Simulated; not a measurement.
**Y_Hf (+1) in a 96-atom cell of HfO2 (P2_1/c)**

One charge state (+1) of a substitutional impurity in HfO2 (P2_1/c), run in a cell of 96 host atoms with 1 Hf taken out and 1 Y put in.

Method: plane-wave PAW DFT, r2SCAN; relaxation and single points of a defect supercell at fixed charge in a uniform background.

## Step 1: Set-up

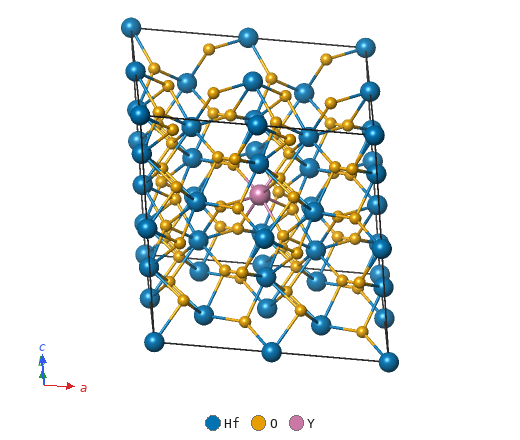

The starting structure, seen slightly off an axis (hafnium blue, oxygen orange, yttrium pink). Bonds to atoms that aren't drawn are left out. Some periodic images of atoms are drawn too.

The cell holds 96 atoms: 31 Hf, 64 O and 1 Y. Its edges and angles: a = 10.229 Å, b = 10.363 Å, c = 10.593 Å, α = 90.0°, β = 99.5°, γ = 90.0°. It derives from HfO2 (space group P2_1/c). Nearest the centre at fractional (0.638, 0.521, 0.604): Y88 at 0.00 Å, O93 at 2.04 Å, O22 at 2.05 Å, O68 at 2.14 Å, O84 at 2.14 Å, O91 at 2.16 Å, O53 at 2.24 Å, O90 at 2.25 Å. The cell carries charge +1.

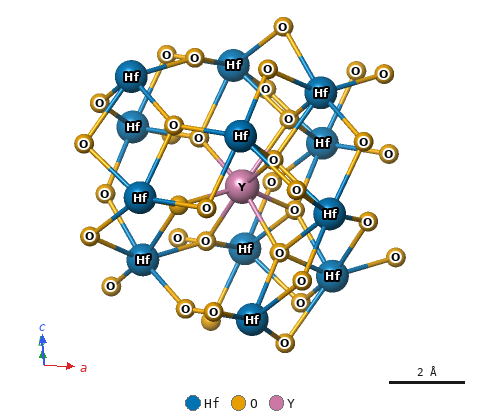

The atoms within 5 Å of the centre.

The host's dielectric constants go in as inputs: principal values (4.68, 5.06, 5.10) for the electrons alone, principal values (15.30, 19.46, 21.76) with the ions, computed on the host (DFPT, PBEsol, on the r2SCAN cell), and a cell off the functional's own equilibrium shifts the ionic part.

The cell's shortest repeat is 10.2 Å.

The total moment is held at 2 μB.

## Step 2: Relaxing the atoms, r2SCAN

Each atom starts 0.05 Å or so off its site in a random direction. Forces are taken at one point at (¼, ¼, ¼). The cell holds 1 electron fewer than the neutral one, with a uniform background that keeps it neutral on the whole. The moment is locked at 2 μB to get this spin state; other moments, where tried, are runs of their own.

The input, qp1_M2.relax/input.yaml:

```yaml
crystal:
  lattice:
    - [10.22945049, 0.0, 0.00878192]
    - [0.0, 10.36262867, 0.0]
    - [-1.7504376, 0.0, 10.44767514]
  atoms:
    - { symbol: Hf, position: [0.13808867, 0.22908642, 0.35413071] }
    - { symbol: Hf, position: [0.36191133, 0.47908642, 0.39586929] }
    - { symbol: Hf, position: [0.36191133, 0.27091358, 0.14586929] }
    - { symbol: Hf, position: [0.13808867, 0.02091358, 0.10413071] }
    - { symbol: O, position: [0.22399849, 0.37118579, 0.48921096] }
    - { symbol: O, position: [0.27600151, 0.12118579, 0.26078904] }
    - { symbol: O, position: [0.27600151, 0.12881421, 0.01078904] }
    - { symbol: O, position: [0.22399849, 0.37881421, 0.23921096] }
    - { symbol: O, position: [0.03497133, 0.16673768, 0.17213161] }
    - { symbol: O, position: [0.46502867, 0.41673768, 0.07786839] }
    - { symbol: O, position: [0.46502867, 0.33326232, 0.32786839] }
    - { symbol: O, position: [0.03497133, 0.08326232, 0.42213161] }
    - { symbol: Hf, position: [0.13808867, 0.22908642, 0.85413071] }
    - { symbol: Hf, position: [0.36191133, 0.47908642, 0.89586929] }
    - { symbol: Hf, position: [0.36191133, 0.27091358, 0.64586929] }
    - { symbol: Hf, position: [0.13808867, 0.02091358, 0.60413071] }
    - { symbol: O, position: [0.22399849, 0.37118579, 0.98921096] }
    - { symbol: O, position: [0.27600151, 0.12118579, 0.76078904] }
    - { symbol: O, position: [0.27600151, 0.12881421, 0.51078904] }
    - { symbol: O, position: [0.22399849, 0.37881421, 0.73921096] }
    - { symbol: O, position: [0.03497133, 0.16673768, 0.67213161] }
    - { symbol: O, position: [0.46502867, 0.41673768, 0.57786839] }
    - { symbol: O, position: [0.46502867, 0.33326232, 0.82786839] }
    - { symbol: O, position: [0.03497133, 0.08326232, 0.92213161] }
    - { symbol: Hf, position: [0.13808867, 0.72908642, 0.35413071] }
    - { symbol: Hf, position: [0.36191133, 0.97908642, 0.39586929] }
    - { symbol: Hf, position: [0.36191133, 0.77091358, 0.14586929] }
    - { symbol: Hf, position: [0.13808867, 0.52091358, 0.10413071] }
    - { symbol: O, position: [0.22399849, 0.87118579, 0.48921096] }
    - { symbol: O, position: [0.27600151, 0.62118579, 0.26078904] }
    - { symbol: O, position: [0.27600151, 0.62881421, 0.01078904] }
    - { symbol: O, position: [0.22399849, 0.87881421, 0.23921096] }
    - { symbol: O, position: [0.03497133, 0.66673768, 0.17213161] }
    - { symbol: O, position: [0.46502867, 0.91673768, 0.07786839] }
    - { symbol: O, position: [0.46502867, 0.83326232, 0.32786839] }
    - { symbol: O, position: [0.03497133, 0.58326232, 0.42213161] }
    - { symbol: Hf, position: [0.13808867, 0.72908642, 0.85413071] }
    - { symbol: Hf, position: [0.36191133, 0.97908642, 0.89586929] }
    - { symbol: Hf, position: [0.36191133, 0.77091358, 0.64586929] }
    - { symbol: Hf, position: [0.13808867, 0.52091358, 0.60413071] }
    - { symbol: O, position: [0.22399849, 0.87118579, 0.98921096] }
    - { symbol: O, position: [0.27600151, 0.62118579, 0.76078904] }
    - { symbol: O, position: [0.27600151, 0.62881421, 0.51078904] }
    - { symbol: O, position: [0.22399849, 0.87881421, 0.73921096] }
    - { symbol: O, position: [0.03497133, 0.66673768, 0.67213161] }
    - { symbol: O, position: [0.46502867, 0.91673768, 0.57786839] }
[... 2 lines left out ...]
    - { symbol: Hf, position: [0.63808867, 0.22908642, 0.35413071] }
    - { symbol: Hf, position: [0.86191133, 0.47908642, 0.39586929] }
    - { symbol: Hf, position: [0.86191133, 0.27091358, 0.14586929] }
    - { symbol: Hf, position: [0.63808867, 0.02091358, 0.10413071] }
[... 8 lines left out ...]
    - { symbol: Hf, position: [0.63808867, 0.22908642, 0.85413071] }
    - { symbol: Hf, position: [0.86191133, 0.47908642, 0.89586929] }
    - { symbol: Hf, position: [0.86191133, 0.27091358, 0.64586929] }
    - { symbol: Hf, position: [0.63808867, 0.02091358, 0.60413071] }
[... 8 lines left out ...]
    - { symbol: Hf, position: [0.63808867, 0.72908642, 0.35413071] }
    - { symbol: Hf, position: [0.86191133, 0.97908642, 0.39586929] }
    - { symbol: Hf, position: [0.86191133, 0.77091358, 0.14586929] }
    - { symbol: Hf, position: [0.63808867, 0.52091358, 0.10413071] }
[... 8 lines left out ...]
    - { symbol: Hf, position: [0.63808867, 0.72908642, 0.85413071] }
    - { symbol: Hf, position: [0.86191133, 0.97908642, 0.89586929] }
    - { symbol: Hf, position: [0.86191133, 0.77091358, 0.64586929] }
    - { symbol: "Y", position: [0.63808867, 0.52091358, 0.60413071] }
    - { symbol: O, position: [0.72399849, 0.87118579, 0.98921096] }
    - { symbol: O, position: [0.77600151, 0.62118579, 0.76078904] }
    - { symbol: O, position: [0.77600151, 0.62881421, 0.51078904] }
    - { symbol: O, position: [0.72399849, 0.87881421, 0.73921096] }
    - { symbol: O, position: [0.53497133, 0.66673768, 0.67213161] }
    - { symbol: O, position: [0.96502867, 0.91673768, 0.57786839] }
    - { symbol: O, position: [0.96502867, 0.83326232, 0.82786839] }
    - { symbol: O, position: [0.53497133, 0.58326232, 0.92213161] }
  host:
    repeats: [2, 2, 2]
    atoms:
      - { symbol: Hf, position: [0.27617734, 0.45817284, 0.70826142] }
      - { symbol: Hf, position: [0.72382266, 0.95817284, 0.79173858] }
      # ... 10 more atoms of the perfect host
total_charge: 1
basis:
  ecutwfc: 500
  xc_grid: 2
hamiltonian:
  xc: r2scan
  pseudopotentials: { kind: paw, paw: { folder: soft_1 } }
kpoints:
  mp_grid: { grid: [1, 1, 1], shift: [0.25, 0.25, 0.25] }
magnetization:
  spin_polarized: true
  initial_magnetization: 2
  spin_locking: { lock_magnetization: hard }
scf:
  occupations: { method: fixed }
  max_iter: 80
output:
  forces: true
  charged_corrections:
    epsilon: [[5.04, 0.0, 0.14], [0.0, 5.06, 0.0], [0.14, 0.0, 4.74]]
    static_epsilon: [[21.35, 0.0, 1.58], [0.0, 19.46, 0.0], [1.58, 0.0, 15.71]]
    defect_position: [0.638089, 0.520914, 0.604131]
relax:
  f_tol: 0.02
  max_steps: 80
  random_displacement: { amplitude: 0.05, seed: 9813 }
checkpoint:
  write: "../qp1_M2.relax.run"
  compress: false
  write_wavefunctions: true
  write_every: 100000
```

On the command line:

```bash
> dft run input.yaml --threads 32 --pin off --max-ram 56524MiB --backend cuda --events-out ev --progress --plain --runs-dir out --max-vram 78GiB
```

Numbers of over 12 decimals in the logs are rounded to 6 here.

Output:

```text
[... repeated set-up lines and file paths are left out, and long positions are rounded to six places ...]
Warning: This run holds its total moment fixed (magnetization.spin_locking.lock_magnetization: hard) and mixes its density by anderson or broyden (scf.mixing.algorithm, typed or taken by auto). [...]
Engine: dft, aarch64-unknown-linux-gnu
Pseudopotentials: kind: paw
Pseudopotential: Hf, paw, valence charge 26, recommended cutoff 500 eV (meta_gga), soft_1/Hf.paw
Pseudopotential: O, paw, valence charge 6, recommended cutoff 500 eV (meta_gga), soft_1/O.paw
Pseudopotential: Y, paw, valence charge 11, recommended cutoff 500 eV (meta_gga), soft_1/Y.paw
Functional definition: r2SCAN
  parameter k0 = 0.174
  parameter k1 = 0.065
  parameter a1 = 4.9479
  exchange = r2scan_x(k0 = k0, k1 = k1, a1 = a1)
  correlation = r2scan_c
[...]
Crystal: 96 atoms, lattice volume = 1107.655 Å³
Basis set: ecut = 500 eV, 28081 PW (Γ), exchange–correlation on 150×160×160 points (8 copies of the dense FFT grid, shifted against one another)
Bands: 722, of which v1, the nominal top of the filled ones, is band 600 counted from 1 (599 counted from 0)
Symmetry: 1 space group operations
k-points: 1
Non-local potential: Hf, projectors of the file, l = 0: 3, l = 1: 2, l = 2: 2, l = 3: 3
Non-local potential: O, projectors of the file, l = 0: 2, l = 1: 2, l = 2: 1
Non-local potential: Y, projectors of the file, l = 0: 3, l = 1: 2, l = 2: 2, l = 3: 1
PAW form: soft (Blöchl's): semilocal exchange-correlation on the pseudo side does not see the compensation charge
PAW frozen core: Hf, regenerated for the run's functional (the file was generated under x = pbe(κ = 0.804, μ = 0.219515), c = pbe(β = 0.066725))
PAW frozen core: O, regenerated for the run's functional (the file was generated under x = pbe(κ = 0.804, μ = 0.219515), c = pbe(β = 0.066725))
PAW frozen core: Y, regenerated for the run's functional (the file was generated under x = pbe(κ = 0.804, μ = 0.219515), c = pbe(β = 0.066725))
PAW one-centre angular grid: Hf, 974 points (default); XC on 224 Gauss nodes
PAW one-centre angular grid: O, 302 points (default); XC on 160 Gauss nodes
PAW one-centre angular grid: Y, 590 points (default); XC on 160 Gauss nodes
Initial density: superposition of atomic densities (chi_scale 0.1, normalization cell, long waves kept (reshape's long-wave potential 0.14 eV rms))
Starting moments: Σ|m| = 2 μB on 96 of 96 sites
Initial wavefunctions: pseudopotential atomic-orbital guess
[...]
Functional: x = r2scan, c = r2scan; τ floored in thin density (d = 2e-4 eV/Å³)
SCF iter   1: F=—  HF=-528215.719168 eV  |F-HF|=—  |Δ(HF+E_count)|=         —  Δρ=4.83e-2 (↑4.53e-2 ↓4.83e-2)  dr2=7.80e1  dr2_τ=1.31e0  dr2_m=2.28e-1  M=2.000 μB ∫|m|=2.154 μB  β_m=1.20  ethr=3.10e-3  ⟨swp⟩=4.0  Hψ=3905  notcnv=0  defer=228
preconditioner: auto → Resta (q_TF=auto, 2.765 Å⁻¹)  ε∞=4.5  [insulator: Δε(μ)=0.245 eV  Ē_g=20.085 eV  n_scr=410 (ndim 8)  ℏωp=37.6 eV  f_vac=0.007  ε∞_Penn≈4.5]
spin=Collinear: Resta preconditioning applied to the charge; magnetization (m = ρ↑ − ρ↓) channel mixes plain (no charge-response kernel on spin).
SCF iter   2: F=—  HF=-528206.057712 eV  |F-HF|=—  |Δ(HF+E_count)|=    9.66e0  Δρ=3.21e-2 (↑3.21e-2 ↓3.20e-2)  dr2=3.79e1  dr2_τ=4.61e-1  dr2_m=1.36e-2  M=2.000 μB ∫|m|=2.458 μB  β_m=1.20  ethr=3.10e-3  ⟨swp⟩=2.0  Hψ=2429  notcnv=0  defer=235  κ⁻¹=1.0e0(r=1)
[...]
SCF 1 converged in 17 iterations: F = -528201.602185 eV  dr2 = 2.85e-6
[...]
SCF 2 converged in 11 iterations: F = -528203.925752 eV  dr2 = 3.15e-5
[...]
SCF 3 converged in 10 iterations: F = -528204.523672 eV  dr2 = 2.40e-5
[...]
SCF 4 converged in 10 iterations: F = -528204.545997 eV  dr2 = 1.45e-6
[...]
SCF 5 converged in 9 iterations: F = -528204.548777 eV  dr2 = 4.93e-7
[...]
SCF 6 converged in 11 iterations: F = -528204.548856 eV  dr2 = 2.43e-8
[...]
SCF 7 converged in 9 iterations: F = -528204.549202 eV  dr2 = 1.11e-7
[...]
SCF 8 converged in 8 iterations: F = -528204.549451 eV  dr2 = 5.20e-8
[...]
SCF 9 converged in 2 iterations: F = -528204.549451 eV  dr2 = 3.00e-8
[...]
- { symbol: Hf, position: [0.360302, 0.770963, 0.646884] }
    - { symbol: Hf, position: [0.139271, 0.519633, 0.603889] }
    - { symbol: O, position: [0.224064, 0.871271, 0.990466] }
    - { symbol: O, position: [0.275810, 0.620907, 0.760488] }
    - { symbol: O, position: [0.275076, 0.629248, 0.509895] }
    - { symbol: O, position: [0.222660, 0.878806, 0.740206] }
    - { symbol: O, position: [0.034707, 0.665682, 0.672516] }
    - { symbol: O, position: [0.463573, 0.918443, 0.578689] }
    - { symbol: O, position: [0.463831, 0.835130, 0.831236] }
    - { symbol: O, position: [0.034988, 0.584628, 0.922979] }
    - { symbol: Hf, position: [0.639730, 0.228462, 0.354308] }
    - { symbol: Hf, position: [0.860722, 0.480056, 0.395719] }
    - { symbol: Hf, position: [0.860471, 0.270765, 0.145916] }
    - { symbol: Hf, position: [0.638723, 0.020524, 0.104126] }
    - { symbol: O, position: [0.731256, 0.364039, 0.486747] }
    - { symbol: O, position: [0.775997, 0.120914, 0.260689] }
    - { symbol: O, position: [0.775960, 0.128829, 0.010513] }
    - { symbol: O, position: [0.723428, 0.378636, 0.238968] }
    - { symbol: O, position: [0.534657, 0.166148, 0.171698] }
    - { symbol: O, position: [0.966870, 0.414704, 0.077321] }
    - { symbol: O, position: [0.965148, 0.334188, 0.326503] }
    - { symbol: O, position: [0.533534, 0.084632, 0.422583] }
    - { symbol: Hf, position: [0.639860, 0.229658, 0.854601] }
    - { symbol: Hf, position: [0.861328, 0.479462, 0.896009] }
    - { symbol: Hf, position: [0.862744, 0.268692, 0.646310] }
    - { symbol: Hf, position: [0.638950, 0.019855, 0.605004] }
    - { symbol: O, position: [0.724193, 0.371570, 0.991477] }
    - { symbol: O, position: [0.776793, 0.119029, 0.760815] }
    - { symbol: O, position: [0.776207, 0.125177, 0.511571] }
    - { symbol: O, position: [0.732347, 0.370545, 0.747442] }
    - { symbol: O, position: [0.534900, 0.166343, 0.672530] }
    - { symbol: O, position: [0.965962, 0.416821, 0.579268] }
    - { symbol: O, position: [0.971290, 0.336277, 0.827957] }
    - { symbol: O, position: [0.534131, 0.083642, 0.922751] }
    - { symbol: Hf, position: [0.639194, 0.728903, 0.353724] }
    - { symbol: Hf, position: [0.860047, 0.978454, 0.396470] }
    - { symbol: Hf, position: [0.860408, 0.769804, 0.145571] }
    - { symbol: Hf, position: [0.639081, 0.520348, 0.103964] }
    - { symbol: O, position: [0.721911, 0.871833, 0.490105] }
    - { symbol: O, position: [0.775270, 0.620439, 0.258188] }
    - { symbol: O, position: [0.775647, 0.628348, 0.011163] }
    - { symbol: O, position: [0.724024, 0.878781, 0.239617] }
    - { symbol: O, position: [0.534961, 0.668639, 0.168772] }
    - { symbol: O, position: [0.966395, 0.914868, 0.077686] }
    - { symbol: O, position: [0.965142, 0.833612, 0.327470] }
    - { symbol: O, position: [0.527962, 0.586568, 0.411981] }
    - { symbol: Hf, position: [0.638172, 0.730560, 0.853947] }
    - { symbol: Hf, position: [0.861334, 0.978894, 0.895764] }
    - { symbol: Hf, position: [0.859879, 0.768284, 0.645420] }
    - { symbol: Y, position: [0.638898, 0.516524, 0.605293] }
    - { symbol: O, position: [0.724483, 0.871850, 0.990144] }
    - { symbol: O, position: [0.781624, 0.625427, 0.766302] }
    - { symbol: O, position: [0.781535, 0.633201, 0.503862] }
    - { symbol: O, position: [0.724247, 0.878818, 0.740169] }
    - { symbol: O, position: [0.532533, 0.676254, 0.675019] }
    - { symbol: O, position: [0.965650, 0.914050, 0.577259] }
    - { symbol: O, position: [0.967393, 0.835775, 0.827448] }
    - { symbol: O, position: [0.534824, 0.582936, 0.920663] }
```

Run time: 20 s. Hardware: 1 × NVIDIA GB200 with 32 threads of Arm Neoverse V2, shared host; peak memory 4.2 GiB; 65 s of CPU time.

Step by step:

```csv
step,energy less that of the first step (eV),largest force component (eV/Å)
1,0.0000,2.8416
2,-2.3236,0.7375
3,-2.9215,0.2490
4,-2.9438,0.0873
5,-2.9466,0.0517
6,-2.9467,0.0363
7,-2.9470,0.0243
8,-2.9473,0.0069
```

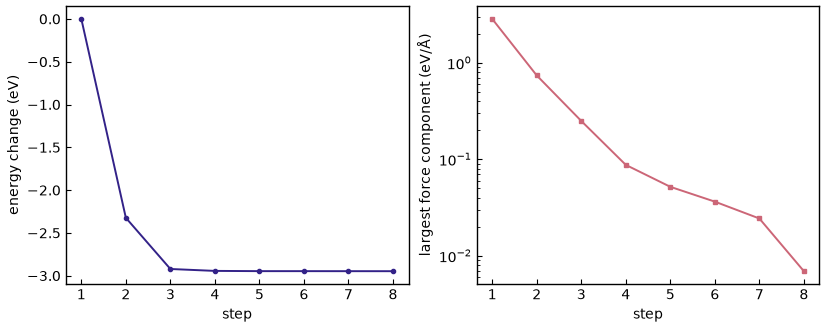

Energy and largest force along the relaxation.

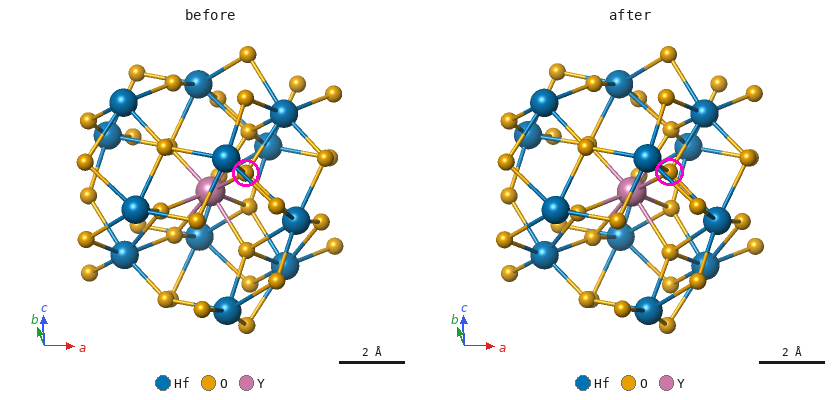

Before and after: the atoms that start within 5 Å of the centre. O68, which moves most, is ringed if it is among them.

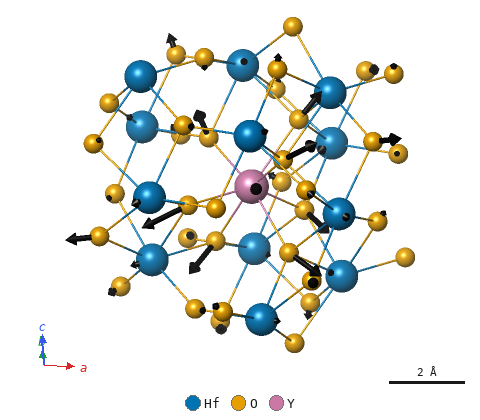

Displacements in the relaxation from the typed sites near the centre, exaggerated; the longest in the cell stands for 0.14 Å.

The atoms that moved most (Å, from the sites as typed, ahead of the random displacement):

```csv
atom,dx,dy,dz,length
O68,0.072,-0.084,0.086,0.140
O22,-0.111,-0.045,-0.053,0.131
O84,-0.053,0.036,-0.106,0.124
O91,0.070,0.047,-0.072,0.111
O53,0.080,-0.073,-0.026,0.111
O93,-0.029,0.100,0.030,0.108
O90,0.049,0.045,0.058,0.088
O5,-0.076,-0.008,-0.013,0.078
```

The largest force component ends at 0.0069 eV/Å, within the tolerance of 0.02 eV/Å. The energy fell by 2.95 eV, counted from the randomly displaced start.

Neighbours of Y88 at the end:

```csv
atom,distance (Å)
O22,2.164
O93,2.176
O68,2.235
O84,2.290
O91,2.294
O53,2.314
O90,2.344
Hf2,3.348
```

(Part 1 of 2 ends here.)

[Logs are printed without paths, hosts, clocks, repeated set-up lines and the standing remarks that a program may print on its own settings, such as how far it seeks lower states.]

[Hosts, paths, dates, database ids (printed as entryN), source tags and the programs' standing remarks are cut or masked in the printed files.]

[A defect's name tells the site on which it was built; relaxed atoms can leave that site.]

[For some hosts the program warned that the k-mesh of the response run may be too coarse for force constants and the static dielectric constant; such warnings are not shown here.]
